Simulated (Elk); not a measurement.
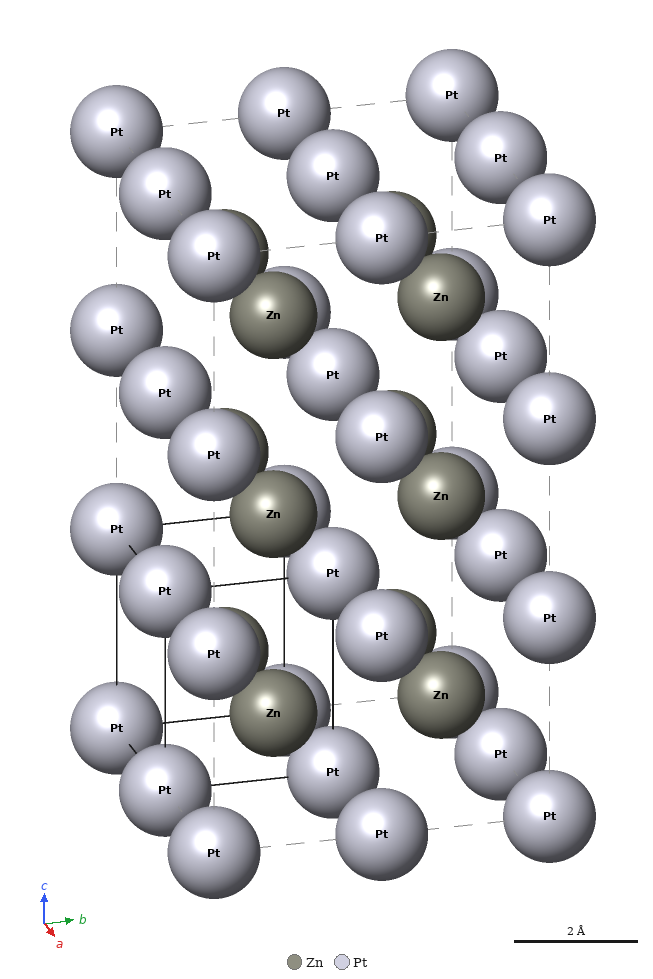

The crystal in a spheres-only representation, seen from a general direction. The solid box is one conventional unit cell, and 2×2×3 cells are shown.

Describe the arrangement of the atoms.

- The structure is one of ZnPt.
- The structure has P4/mmm (No. 123) symmetry and a primitive tetragonal lattice.
- It belongs to the family called CuAu (L1₀) type.
- One cell contains 1 Zn, 1 Pt, 2 atoms in all.
- Zn is coordinated by eight Pt and four Zn in a distorted cuboctahedral arrangement (about 2.7 Å to Pt, 2.9 Å to Zn). The coordination shell of Pt holds eight Zn and four Pt in a distorted cuboctahedral arrangement (about 2.7 Å to Zn, 2.9 Å to Pt).

The model was built from a structure listed in the Materials Project. Earlier steps of the study may have refined or changed the cell and positions. A calculation with Elk used it as input.

Run time: the Elk run behind this (2 atoms in its input) took 80 s on one thread of Arm Neoverse V1. Launch command: `OMP_NUM_THREADS=1 elk`. The host was shared with other jobs.
